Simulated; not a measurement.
System: a (001) slab cut from Os (P6_3/mmc), of composition Os$_{16}$O$_{3}$ (not the bulk's), ended by Os planes, 19 atoms in the cell. Starting structure of the relaxation:

```xyz
19
Lattice="5.4699 0.0000 0.0000 -2.7350 4.7371 0.0000 0.0000 0.0000 25.0703" Properties=species:S:1:pos:R:3 pbc="T T T"
Os    1.3675    0.7895    8.0000
Os    0.0000    3.1581    8.0000
Os    4.1024    0.7895    8.0000
Os    2.7350    3.1581    8.0000
Os    0.0000    1.5790   10.1634
Os   -1.3675    3.9476   10.1634
Os    2.7350    1.5790   10.1634
Os    1.3675    3.9476   10.1634
Os    1.3675    0.7895   12.3425
Os    0.0000    3.1581   12.3425
Os    4.1024    0.7895   12.3425
Os    2.7350    3.1581   12.3425
Os    0.0000    1.5790   14.4450
Os   -1.3675    3.9476   14.4450
Os    2.7350    1.5790   14.4450
Os    1.3675    3.9476   14.4450
O     0.0000    3.9476   17.3450
O    -1.0423    4.6008   17.9251
O    -1.2717    5.7783   17.6339
```

Method: DFT PBE+D3(BJ), scalar-relativistic, plane waves, PAW, no spin polarisation, 4×4×1 k mesh, 420 eV cutoff, Gaussian smearing of 0.1 eV.

What does the potential across the slab give for the work function?

The work function is 6.71 eV at the right face and 5.44 eV at the left. The vacuum level is 1.27 eV higher at the right than at the left, so the slab carries a dipole along its normal; the ramp in the vacuum, at or near the edge of the plot, is the dipole correction that keeps each side flat. The outermost atoms are 8.4 Å apart, which leaves 16.7 Å of vacuum in a cell 25.1 Å high.

Spin-orbit coupling is left out, which matters for Os.

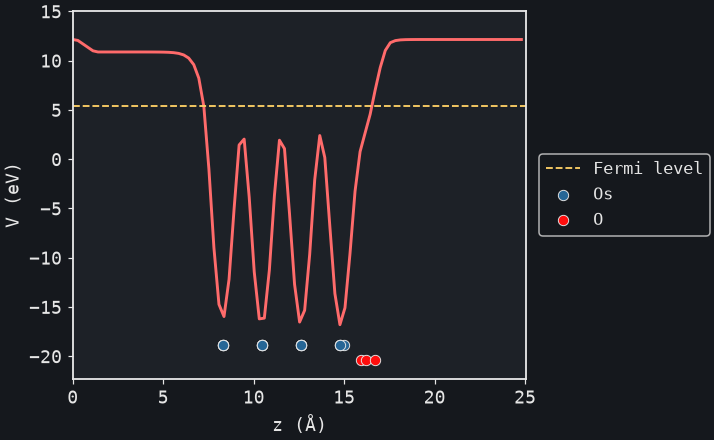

Plane-averaged electrostatic potential energy of an electron across the slab; circles at the bottom mark the heights of the atoms (positions after relaxation).

Timing: the PBE+D3(BJ) relaxation behind this (19 atoms in its input) took 5.3 min on 4 threads of AMD EPYC 9R45 (Zen 5), with a peak memory of 2.6 GiB. The command was `dft run input.yaml --threads 4 --pin off --max-ram 10240MiB --backend cpu --events-out ev --progress --plain --runs-dir out`. The host was shared, so the time is rough. The program was a development build.
